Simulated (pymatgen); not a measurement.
# From the angles of a powder pattern to the lattice

The plot shows the powder lines of a cubic crystal, for Cu Kα₁ radiation (1.5406 Å). The first six lines stand at 2θ = 16.32°, 26.80°, 31.54°, 38.26°, 47.33° and 50.40°. What is the lattice, and how long is the edge of its cell?

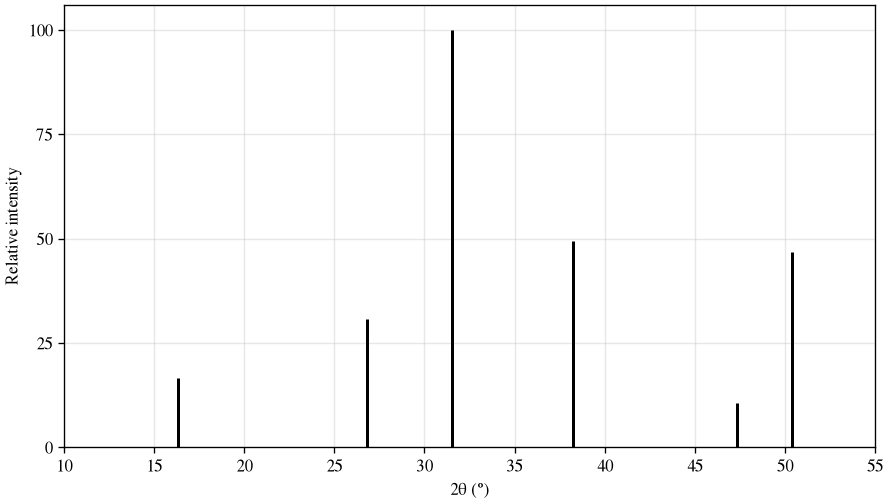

**Answer.**

For a cubic cell sin² θ = λ²(h² + k² + l²)/(4a²), so the values of sin² θ stand to each other as sums of three squares. Divided by the first they become whole only when multiplied by 3:

```
2θ (°)   sin² θ  ratio to the first  × 3  hkl  a (Å)
 16.32  0.02015               1.000    3  111  9.400
 26.80  0.05371               2.666    8  220  9.401
 31.54  0.07386               3.666   11  311  9.400
 38.26  0.10740               5.331   16  400  9.402
 47.33  0.16111               7.997   24  422  9.401
 50.40  0.18129               8.999   27  511  9.400
```

The sums 3, 8, 11, 16, 24, 27 belong to indices that are all even or all odd ((111), (220), (311), (400), (422), (511)), which marks a face-centred lattice. Each line then gives a = λ√(h² + k² + l²)/(2 sin θ); the mean is 9.401 Å. The lines were computed for Co₃S₄ (space group Fd3̄m) with a = 9.401 Å. Lines under 0.5 % of the strongest are left out.

Run time: 3.1 s on 1 thread of Intel Xeon 6975P-C (Granite Rapids), shared host (pymatgen, X-ray powder pattern, Co3S4).
